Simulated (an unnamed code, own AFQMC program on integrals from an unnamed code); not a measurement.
**AlSiH+ (doublet): quantum Monte Carlo beside coupled cluster, 6-31G**

Aim: compute AlSiH+ (doublet) with auxiliary-field quantum Monte Carlo on the same integrals as coupled cluster, and set the energies side by side.

The runs use the unnamed code, Gaussian basis, and an in-house AFQMC program on its integrals; all values are calculated; 6-31G, frozen cores.

To be run: Full CI; PBE (unrestricted); CCSD(T) on UHF; r2SCAN (unrestricted); PBE0 (unrestricted); Full CI; B3LYP (unrestricted); wB97M-V (unrestricted); Full CI (quartet); B2PLYP (unrestricted); CCSDT(Q) on UHF; CCSDTQ on UHF; CCSD(T) on UHF; Phaseless AFQMC, CISD trial on UHF; Free-projection AFQMC, first-order trial on UHF.

3 further runs of the same task are left out: 3 that didn't finish.

### 1 The geometry

The geometry is a PBE0/def2-TZVP stationary point (not a proven minimum) of the parent state, kept for this charge and spin.

3 atoms, charge 1, spin multiplicity 2.

Atoms are counted from 1 here; the program's logs count them from 0.

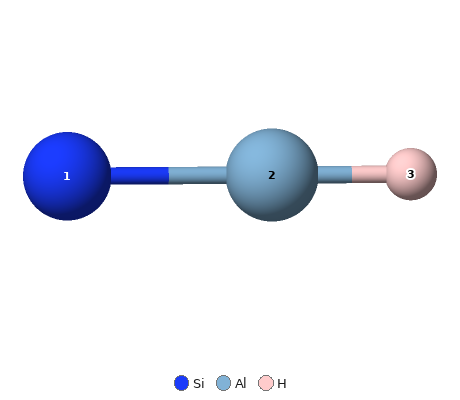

The geometry (silicon blue, aluminium light blue, hydrogen pink); atoms are numbered from 1 in the order of the file.

### 2 Full CI

Input file in.yaml:

```yaml
crystal:
  periodic: [false, false, false]
  atoms:
    - {symbol: Si, position_ang: [0.000000, 0.000000, 2.100805]}
    - {symbol: Al, position_ang: [0.000000, 0.000000, -0.252999]}
    - {symbol: H, position_ang: [0.000000, 0.000000, -1.847805]}
basis:
  gaussian: {orbitals: 6-31G}
total_charge: 1
magnetization: {spin_polarized: false, initial_magnetization: 1}
correlation: {method: fci, electrons: outside_noble_gas}
```

Started as:

```console
> dft run in.yaml --threads 1 --pin off --events-out ev --progress --plain --max-ram 16896MiB --backend cuda --devices 0, --max-vram 18GiB
```

The program printed:

```text
Functional definition: HF
  name "HF"
  cite "Fock, Z. Phys. 61, 126 (1930) doi:10.1007/BF01340294"
  parent pbe
  exchange = exact_x
  correlation = 0
540 factors; integrals over basis functions are off by at most 6.1e-8 eV
mean field evaluation 1: about -14449.7066 eV, gradient 6.5e0 eV
mean field evaluation 2: about -14449.7088 eV, gradient 6.5e0 eV
mean field evaluation 4: about -14450.0664 eV, gradient 3.4e-1 eV
mean field evaluation 8: about -14450.0675 eV, gradient 5.2e-4 eV
mean field evaluation 16: about -14447.9470 eV, gradient 1.0e-1 eV
mean field evaluation 32: about -14449.8955 eV, gradient 3.3e0 eV
mean field -14450.06753072 eV, -531.0301871464 hartree, gradient 4.3e-6 eV, S^2 0.750000; 5 other end points of the search recorded, 0 dependent functions left out
mean field evaluation 64: about -14450.1218 eV, gradient 1.7e-4 eV
mean field evaluation 96: about -14450.0788 eV, gradient 2.1e-4 eV
determinant -14450.06753072 eV, -531.0301871464 hartree, with singles and doubles -14452.13218326 eV, -531.1060617276 hartree
determinant -14447.94712221 eV, -530.9522635709 hartree, with singles and doubles -14450.32826506 eV, -531.0397689568 hartree
10 core orbitals not correlated: weight in the atoms' cores, before any rotation towards them, 1.000 or more for the frozen orbitals, at most 0.000 for the correlated occupied ones
reference -14450.06753072 eV, -531.0301871464 hartree; 4, 3 occupied and 14, 15 virtual orbitals, 540 factors
state -14452.21612472 eV, -531.1091465197 hartree
Total energy: -14452.21612472 eV, -531.1091465197 hartree
```

Wall time 5.5 s (1 × NVIDIA H100 80GB HBM3 with 1 thread of AMD EPYC 7R13 (Zen 3), shared host); peak host memory 1.5 GiB.

From the report: 624,320 determinants, symmetry B1.

### 3 PBE (unrestricted)

in.yaml: that of step 2 with these lines changed.

```diff
@@ -9,3 +9,4 @@
 total_charge: 1
-magnetization: {spin_polarized: false, initial_magnetization: 1}
-correlation: {method: fci, electrons: outside_noble_gas}
+magnetization: {spin_polarized: true, initial_magnetization: 1}
+hamiltonian: {xc: {name: PBE}}
+output: {orbitals: {seedname: orbitals}}
```

Started as:

```console
> dft run in.yaml --threads 1 --pin off --events-out ev --progress --plain --max-ram 5632MiB --backend cpu
```

The program printed:

```text
Functional definition: PBE
  name "PBE"
  cite "Perdew, Burke & Ernzerhof, Phys. Rev. Lett. 77, 3865 (1996) doi:10.1103/PhysRevLett.77.3865"
  parent pbe
  parameter kappa = 0.804
  parameter beta = 0.06672455060314922
  exchange = pbe_x(kappa = kappa, mu = beta*pi^2/3)
  correlation = pbe_c(beta = beta)
310 factors; integrals over basis functions are off by at most 1.4e-4 eV
mean field evaluation 1: about -14470.2446 eV, gradient 8.3e0 eV
mean field evaluation 2: about -14470.2771 eV, gradient 7.6e0 eV
mean field evaluation 4: about -14470.9439 eV, gradient 5.9e-1 eV
mean field evaluation 8: about -14470.9419 eV, gradient 2.7e-3 eV
mean field evaluation 16: about -14470.9419 eV, gradient 8.0e-6 eV
mean field evaluation 32: about -14469.7268 eV, gradient 1.6e-1 eV
mean field evaluation 64: about -14468.9841 eV, gradient 3.0e0 eV
mean field -14470.94187286 eV, -531.7973050708 hartree, gradient 8.0e-6 eV, S^2 0.750682; 9 other end points of the search recorded, 0 dependent functions left out
reference -14470.94191162 eV, -531.7973064954 hartree; 14, 13 occupied and 14, 15 virtual orbitals, 310 factors
Total energy: -14470.94191162 eV, -531.7973064954 hartree
```

Run time: 2.2 s. Hardware: 1 thread of AMD EPYC 7R13 (Zen 3), shared host; peak memory 1.5 GiB.

From the report: ⟨S²⟩ of the determinant 0.751 (pure doublet: 0.75).

### 4 CCSD(T) on UHF

in.yaml: that of step 3 with these lines changed.

```diff
@@ -10,3 +10,2 @@
 magnetization: {spin_polarized: true, initial_magnetization: 1}
-hamiltonian: {xc: {name: PBE}}
-output: {orbitals: {seedname: orbitals}}
+correlation: {method: ccsd_t, electrons: outside_noble_gas, hamiltonian_folder: ham}
```

Started as:

```console
> dft run in.yaml --threads 1 --pin off --events-out ev --progress --plain --max-ram 16896MiB --backend cuda --devices 0, --max-vram 18GiB
```

The program printed (excerpt; [...] marks lines left out):

```text
Functional definition: HF
  name "HF"
  cite "Fock, Z. Phys. 61, 126 (1930) doi:10.1007/BF01340294"
  parent pbe
[...]
310 factors; integrals over basis functions are off by at most 1.4e-4 eV
[...]
mean field -14450.12175246 eV, -531.0321797587 hartree, gradient 1.5e-6 eV, S^2 1.058855; 14 other end points of the search recorded, 0 dependent functions left out
determinant -14450.12175246 eV, -531.0321797587 hartree, with singles and doubles -14452.10948886 eV, -531.1052277240 hartree
determinant -14448.91412533 eV, -530.9878002802 hartree, with singles and doubles -14451.20103350 eV, -531.0718426053 hartree
determinant -14448.79531518 eV, -530.9834340876 hartree, with singles and doubles -14451.16722858 eV, -531.0706002975 hartree
determinant -14448.16325290 eV, -530.9602062273 hartree, with singles and doubles -14450.33547671 eV, -531.0400339797 hartree
determinant -14450.07875544 eV, -531.0305996474 hartree, with singles and doubles -14452.15096005 eV, -531.1067517621 hartree
determinant -14450.12175246 eV, -531.0321797587 hartree, with singles and doubles -14452.14447402 eV, -531.1065134050 hartree
determinant -14450.07875544 eV, -531.0305996474 hartree, with singles and doubles -14452.15028658 eV, -531.1067270125 hartree
10 core orbitals not correlated: weight in the atoms' cores, before any rotation towards them, 1.000 or more for the frozen orbitals, at most 0.000 for the correlated occupied ones
reference -14450.07875544 eV, -531.0305996474 hartree; 4, 3 occupied and 14, 15 virtual orbitals, 310 factors
second order -1.39113734 eV of doubles, -0.00000000 eV of singles
cycle   1  -2.07153367 eV  change   -2.5e-6 eV  update   3.4e-6
perturbative correction -0.04249227 eV, -0.0015615621 hartree
Total energy: -14452.19278139 eV, -531.1082886678 hartree
```

It took 6 s on 1 × NVIDIA H100 80GB HBM3 with 1 thread of AMD EPYC 7R13 (Zen 3), shared host; peak host memory 1.5 GiB.

From the report: ⟨S²⟩ of the determinant 0.752 (pure doublet: 0.75); correlation -2.1140 eV; T1 0.027; largest double amplitude 0.08.

This run also writes the integrals to the folder ham.

### 5 r2SCAN (unrestricted)

in.yaml: that of step 4 with these lines changed.

```diff
@@ -10,2 +10,2 @@
 magnetization: {spin_polarized: true, initial_magnetization: 1}
-correlation: {method: ccsd_t, electrons: outside_noble_gas, hamiltonian_folder: ham}
+hamiltonian: {xc: {name: r2SCAN}}
```

Started as:

```console
> dft run in.yaml --threads 1 --pin off --events-out ev --progress --plain --max-ram 5632MiB --backend cpu
```

The program printed (excerpt; [...] marks lines left out):

```text
Functional definition: r2SCAN
  name "r2SCAN"
  cite "Furness, Kaplan, Ning, Perdew & Sun, J. Phys. Chem. Lett. 11, 8208 (2020) doi:10.1021/acs.jpclett.0c02405"
  cite "Furness, Kaplan, Ning, Perdew & Sun, J. Phys. Chem. Lett. 11, 9248 (2020) doi:10.1021/acs.jpclett.0c03077"
  parent r2scan
[...]
310 factors; integrals over basis functions are off by at most 1.4e-4 eV
[...]
mean field -14476.96679719 eV, -532.0187169560 hartree, gradient 1.9e-5 eV, S^2 0.996185; 11 other end points of the search recorded, 0 dependent functions left out
reference -14476.96681235 eV, -532.0187175133 hartree; 14, 13 occupied and 14, 15 virtual orbitals, 310 factors
Total energy: -14476.96681235 eV, -532.0187175133 hartree
```

It took 6.5 s on 1 thread of AMD EPYC 7R13 (Zen 3), shared host; peak memory 1.5 GiB.

From the report: ⟨S²⟩ of the determinant 0.996 (pure doublet: 0.75).

### 6 PBE0 (unrestricted)

in.yaml: that of step 5 with these lines changed.

```diff
@@ -10,2 +10,3 @@
 magnetization: {spin_polarized: true, initial_magnetization: 1}
-hamiltonian: {xc: {name: r2SCAN}}
+hamiltonian: {xc: {name: PBE0}}
+output: {orbitals: {seedname: orbitals}}
```

Same command.

The program printed:

```text
Functional definition: PBE0
  name "PBE0"
  cite "Adamo & Barone, J. Chem. Phys. 110, 6158 (1999) doi:10.1063/1.478522"
  cite "Perdew, Burke & Ernzerhof, Phys. Rev. Lett. 77, 3865 (1996) doi:10.1103/PhysRevLett.77.3865"
  parent pbe
  parameter a = 0.25
  parameter kappa = 0.804
  parameter beta = 0.06672455060314922
  exchange = (1 - a)*pbe_x(kappa = kappa, mu = beta*pi^2/3) + a*exact_x
  correlation = pbe_c(beta = beta)
310 factors; integrals over basis functions are off by at most 1.4e-4 eV
mean field evaluation 1: about -14471.9111 eV, gradient 5.6e0 eV
mean field evaluation 2: about -14472.1223 eV, gradient 2.7e0 eV
mean field evaluation 4: about -14472.1953 eV, gradient 1.4e-1 eV
mean field evaluation 8: about -14472.2153 eV, gradient 1.2e-2 eV
mean field evaluation 16: about -14472.2153 eV, gradient 2.9e-5 eV
mean field -14472.21534959 eV, -531.8441044776 hartree, gradient 1.3e-6 eV, S^2 0.750733; 1 other end points of the search recorded, 0 dependent functions left out
reference -14472.21537867 eV, -531.8441055463 hartree; 14, 13 occupied and 14, 15 virtual orbitals, 310 factors
Total energy: -14472.21537867 eV, -531.8441055463 hartree
```

Run time: 1.1 s. Hardware: 1 thread of AMD EPYC 7R13 (Zen 3), shared host; peak memory 1.5 GiB.

From the report: ⟨S²⟩ of the determinant 0.751 (pure doublet: 0.75).

### 7 Full CI

Input file in.yaml:

```yaml
hamiltonian:
  integrals:
    folder: ../ham
correlation: {method: fci}
```

Started as:

```console
> dft run in.yaml --threads 1 --pin off --events-out ev --progress --plain --max-ram 16896MiB --backend cuda --devices 0, --max-vram 18GiB
```

The program printed:

```text
Functional definition: HF
  name "HF"
  cite "Fock, Z. Phys. 61, 126 (1930) doi:10.1007/BF01340294"
  parent pbe
  exchange = exact_x
  correlation = 0
reference -14450.07875544 eV, -531.0305996474 hartree; 4, 3 occupied and 14, 15 virtual orbitals, 310 factors
state -14452.21609612 eV, -531.1091454685 hartree
Total energy: -14452.21609612 eV, -531.1091454685 hartree
```

Wall time 4.6 s (1 × NVIDIA H100 80GB HBM3 with 1 thread of AMD EPYC 7R13 (Zen 3), shared host); peak host memory 1.5 GiB.

From the report: 624,320 determinants.

### 8 B3LYP (unrestricted)

Input file in.yaml:

```yaml
crystal:
  periodic: [false, false, false]
  atoms:
    - {symbol: Si, position_ang: [0.000000, 0.000000, 2.100805]}
    - {symbol: Al, position_ang: [0.000000, 0.000000, -0.252999]}
    - {symbol: H, position_ang: [0.000000, 0.000000, -1.847805]}
basis:
  gaussian: {orbitals: 6-31G}
total_charge: 1
magnetization: {spin_polarized: true, initial_magnetization: 1}
hamiltonian: {xc: {name: B3LYP}}
```

Started as:

```console
> dft run in.yaml --threads 1 --pin off --events-out ev --progress --plain --max-ram 5632MiB --backend cpu
```

The program printed (excerpt; [...] marks lines left out):

```text
Functional definition: B3LYP
  name "B3LYP"
  cite "Stephens, Devlin, Chabalowski & Frisch, J. Phys. Chem. 98, 11623 (1994) doi:10.1021/j100096a001"
  cite "Becke, Phys. Rev. A 38, 3098 (1988) doi:10.1103/PhysRevA.38.3098"
  cite "Lee, Yang & Parr, Phys. Rev. B 37, 785 (1988) doi:10.1103/PhysRevB.37.785"
  cite "Vosko, Wilk & Nusair, Can. J. Phys. 58, 1200 (1980) doi:10.1139/p80-159"
[...]
310 factors; integrals over basis functions are off by at most 1.4e-4 eV
[...]
mean field -14479.86058869 eV, -532.1250618324 hartree, gradient 1.6e-5 eV, S^2 0.750516; 2 other end points of the search recorded, 0 dependent functions left out
reference -14479.86079956 eV, -532.1250695817 hartree; 14, 13 occupied and 14, 15 virtual orbitals, 310 factors
Total energy: -14479.86079956 eV, -532.1250695817 hartree
```

Run time: 1.1 s. Hardware: 1 thread of AMD EPYC 7R13 (Zen 3), shared host; peak memory 1.5 GiB.

From the report: ⟨S²⟩ of the determinant 0.751 (pure doublet: 0.75).

### 9 wB97M-V (unrestricted)

in.yaml: that of step 8 with these lines changed.

```diff
@@ -10,2 +10,3 @@
 magnetization: {spin_polarized: true, initial_magnetization: 1}
-hamiltonian: {xc: {name: B3LYP}}
+hamiltonian: {xc: {name: wB97M-V}}
+output: {orbitals: {seedname: orbitals}}
```

Launched as before.

The program printed (excerpt; [...] marks lines left out):

```text
Functional definition: wB97M-V
  name "wB97M-V"
  cite "Mardirossian & Head-Gordon, J. Chem. Phys. 144, 214110 (2016) doi:10.1063/1.4952647"
  cite "Becke, J. Chem. Phys. 107, 8554 (1997) doi:10.1063/1.475007"
  cite "Vydrov & Van Voorhis, J. Chem. Phys. 133, 244103 (2010) doi:10.1063/1.3521275"
  # Of w^i u^j: cxij and so on, Table III.
[...]
  gx(w, u) = 1 - cx + cx01*u + cx10*w
  gss(w, u) = css00 + css04*u^4 + css10*w + css20*w^2 + css43*w^4*u^3
  gos(w, u) = cos00 + cos10*w + (cos20 + cos21*u)*w^2 + (cos60 + cos61*u)*w^6
[...]
      + integral(e_c_pw_mod_opposite_spin*gos(b97_w_opposite, b97_u_opposite)) + vv10(b, c)
310 factors; integrals over basis functions are off by at most 1.4e-4 eV
146 factors; integrals over basis functions are off by at most 4.7e-6 eV
[...]
mean field -14477.82036745 eV, -532.0500850849 hartree, gradient 1.1e-5 eV, S^2 0.750808; 1 other end points of the search recorded, 0 dependent functions left out
reference -14477.82041060 eV, -532.0500866704 hartree; 14, 13 occupied and 14, 15 virtual orbitals, 310 factors
Total energy: -14477.82041060 eV, -532.0500866704 hartree
```

Run time: 3.5 s. Hardware: 1 thread of AMD EPYC 7R13 (Zen 3), shared host; peak memory 1.5 GiB.

From the report: ⟨S²⟩ of the determinant 0.751 (pure doublet: 0.75).

### 10 Full CI (quartet)

in.yaml: that of step 9 with these lines changed.

```diff
@@ -9,4 +9,3 @@
 total_charge: 1
-magnetization: {spin_polarized: true, initial_magnetization: 1}
-hamiltonian: {xc: {name: wB97M-V}}
-output: {orbitals: {seedname: orbitals}}
+magnetization: {spin_polarized: false, initial_magnetization: 3}
+correlation: {method: fci, electrons: outside_noble_gas}
```

Started as:

```console
> dft run in.yaml --threads 1 --pin off --events-out ev --progress --plain --max-ram 16896MiB --backend cuda --devices 0, --max-vram 18GiB
```

The program printed:

```text
Functional definition: HF
  name "HF"
  cite "Fock, Z. Phys. 61, 126 (1930) doi:10.1007/BF01340294"
  parent pbe
  exchange = exact_x
  correlation = 0
541 factors; integrals over basis functions are off by at most 6.1e-8 eV
mean field evaluation 1: about -14449.0150 eV, gradient 5.9e0 eV
mean field evaluation 2: about -14449.0213 eV, gradient 5.9e0 eV
mean field evaluation 4: about -14449.9110 eV, gradient 2.1e0 eV
mean field evaluation 8: about -14450.0666 eV, gradient 1.2e-1 eV
mean field -14450.06699195 eV, -531.0301673470 hartree, gradient 6.7e-6 eV, S^2 3.750000; 0 other end points of the search recorded, 0 dependent functions left out
mean field evaluation 16: about -14449.7653 eV, gradient 2.7e0 eV
10 core orbitals not correlated: weight in the atoms' cores, before any rotation towards them, 1.000 or more for the frozen orbitals, at most 0.000 for the correlated occupied ones
reference -14450.06699195 eV, -531.0301673470 hartree; 5, 2 occupied and 13, 16 virtual orbitals, 541 factors
state -14451.88175847 eV, -531.0968587866 hartree
Total energy: -14451.88175847 eV, -531.0968587866 hartree
```

It took 3.8 s on 1 × NVIDIA H100 80GB HBM3 with 1 thread of AMD EPYC 7R13 (Zen 3), shared host; peak host memory 1.5 GiB.

From the report: 331,072 determinants, symmetry A2.

### 11 B2PLYP (unrestricted)

in.yaml: that of step 10 with these lines changed.

```diff
@@ -9,3 +9,4 @@
 total_charge: 1
-magnetization: {spin_polarized: false, initial_magnetization: 3}
-correlation: {method: fci, electrons: outside_noble_gas}
+magnetization: {spin_polarized: true, initial_magnetization: 1}
+hamiltonian: {xc: {name: B2PLYP}}
+correlation: {electrons: outside_noble_gas}
```

Started as:

```console
> dft run in.yaml --threads 1 --pin off --events-out ev --progress --plain --max-ram 5632MiB --backend cpu
```

The program printed (excerpt; [...] marks lines left out):

```text
Functional definition: B2PLYP
  name "B2PLYP"
  cite "Grimme, J. Chem. Phys. 124, 034108 (2006) doi:10.1063/1.2148954"
  cite "Becke, Phys. Rev. A 38, 3098 (1988) doi:10.1103/PhysRevA.38.3098"
  cite "Lee, Yang & Parr, Phys. Rev. B 37, 785 (1988) doi:10.1103/PhysRevB.37.785"
[...]
310 factors; integrals over basis functions are off by at most 1.4e-4 eV
[...]
mean field -14471.08899733 eV, -531.8027117953 hartree, gradient 8.0e-6 eV, S^2 0.750817; 2 other end points of the search recorded, 0 dependent functions left out
10 core orbitals not correlated: weight in the atoms' cores, before any rotation towards them, 1.000 or more for the frozen orbitals, at most 0.000 for the correlated occupied ones
reference -14471.08913039 eV, -531.8027166853 hartree; 4, 3 occupied and 14, 15 virtual orbitals, 310 factors
second order -1.92292390 eV of doubles, -0.00000000 eV of singles
Total energy: -14471.60831984 eV, -531.8217965458 hartree
```

Wall time 1.2 s (1 thread of AMD EPYC 7R13 (Zen 3), shared host); peak memory 1.5 GiB.

From the report: ⟨S²⟩ of the determinant 0.751 (pure doublet: 0.75).

### 12 CCSDT(Q) on UHF

in.yaml: that of step 11 with these lines changed.

```diff
@@ -10,3 +10,2 @@
 magnetization: {spin_polarized: true, initial_magnetization: 1}
-hamiltonian: {xc: {name: B2PLYP}}
-correlation: {electrons: outside_noble_gas}
+correlation: {method: ccsdt_q, electrons: outside_noble_gas}
```

Started as:

```console
> dft run in.yaml --threads 1 --pin off --events-out ev --progress --plain --max-ram 16896MiB --backend cuda --devices 0, --max-vram 18GiB
```

The program printed (excerpt; [...] marks lines left out):

```text
Functional definition: HF
  name "HF"
  cite "Fock, Z. Phys. 61, 126 (1930) doi:10.1007/BF01340294"
  parent pbe
[...]
540 factors; integrals over basis functions are off by at most 6.1e-8 eV
[...]
mean field -14450.12180321 eV, -531.0321816237 hartree, gradient 1.7e-6 eV, S^2 1.058874; 14 other end points of the search recorded, 0 dependent functions left out
determinant -14450.12180321 eV, -531.0321816237 hartree, with singles and doubles -14452.10954478 eV, -531.1052297791 hartree
determinant -14448.91419604 eV, -530.9878028785 hartree, with singles and doubles -14451.20111681 eV, -531.0718456668 hartree
determinant -14448.79538756 eV, -530.9834367475 hartree, with singles and doubles -14451.16731224 eV, -531.0706033718 hartree
determinant -14448.16330694 eV, -530.9602082133 hartree, with singles and doubles -14450.33552621 eV, -531.0400357988 hartree
determinant -14450.07880061 eV, -531.0306013074 hartree, with singles and doubles -14452.15101781 eV, -531.1067538846 hartree
determinant -14450.12180321 eV, -531.0321816237 hartree, with singles and doubles -14452.14453139 eV, -531.1065155130 hartree
determinant -14450.07880061 eV, -531.0306013074 hartree, with singles and doubles -14452.15034447 eV, -531.1067291399 hartree
10 core orbitals not correlated: weight in the atoms' cores, before any rotation towards them, 1.000 or more for the frozen orbitals, at most 0.000 for the correlated occupied ones
reference -14450.07880061 eV, -531.0306013074 hartree; 4, 3 occupied and 14, 15 virtual orbitals, 540 factors
second order -1.39116605 eV of doubles, -0.00000000 eV of singles
cycle   1  -1.79079018 eV  change   -4.0e-1 eV  update   7.7e-2
[...]
cycle  16  -2.13393595 eV  change    3.5e-7 eV  update   7.4e-7
perturbative correction -0.00268702 eV, -0.0000987462 hartree
Total energy: -14452.21542358 eV, -531.1091207533 hartree
```

It took 4.3 s on 1 × NVIDIA H100 80GB HBM3 with 1 thread of AMD EPYC 7R13 (Zen 3), shared host; peak host memory 1.5 GiB.

From the report: ⟨S²⟩ of the determinant 0.752 (pure doublet: 0.75); correlation -2.1366 eV; T1 0.027; largest double amplitude 0.09.

(Continued in part 2 of 2.)
